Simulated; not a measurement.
# How NMR lines of LiCoBO₃ move with temperature

LiCoBO₃, hexagonal, space group P6̄ (No. 174). Its Co ions each carry a spin of 3/2, and some of their spin density reaches the other nuclei. That density was computed with PBEsol (U = 3.3 eV on Co), relaxed atoms and all moments parallel, and scaled down to the polarisation that a field gives above the ordering temperature, as S(S + 1)/(T − θ), with θ set to zero, which leaves the size of the shifts rough.

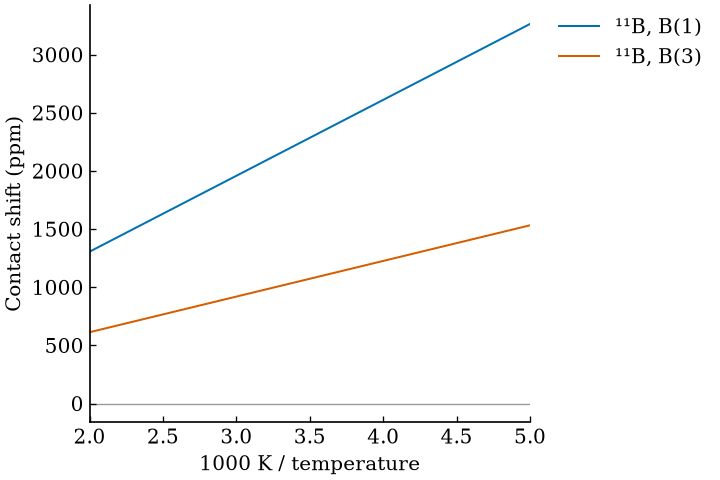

Of the nuclei drawn, B(1) shifts most, from 2970 ppm at 220 K to 1360 ppm at 480 K. Nearest Co atoms: three at 2.95 Å from B(1); three at 2.82 Å from B(3). Against 1/T the curves are straight lines through the origin, as θ = 0 makes them obey Curie's law; couplings between the moments would shift them. Li and O are not drawn. Ordinary chemical shifts hardly change with temperature, so such a plot tells the two apart. Orbital shifts and those from an anisotropic g aren't included. The moment is taken as spin alone, though Co in this state can carry an orbital part. The structure is taken as given: this run doesn't tell whether it is the form that the compound takes at room conditions.

The run (SCF and fields at the nuclei, PBEsol+U, spin-polarised, LiCoBO3, 18 atoms, k-mesh 4×8×4, cutoff 420 eV) took 98 s on 4 threads of Arm Neoverse V1, shared host.
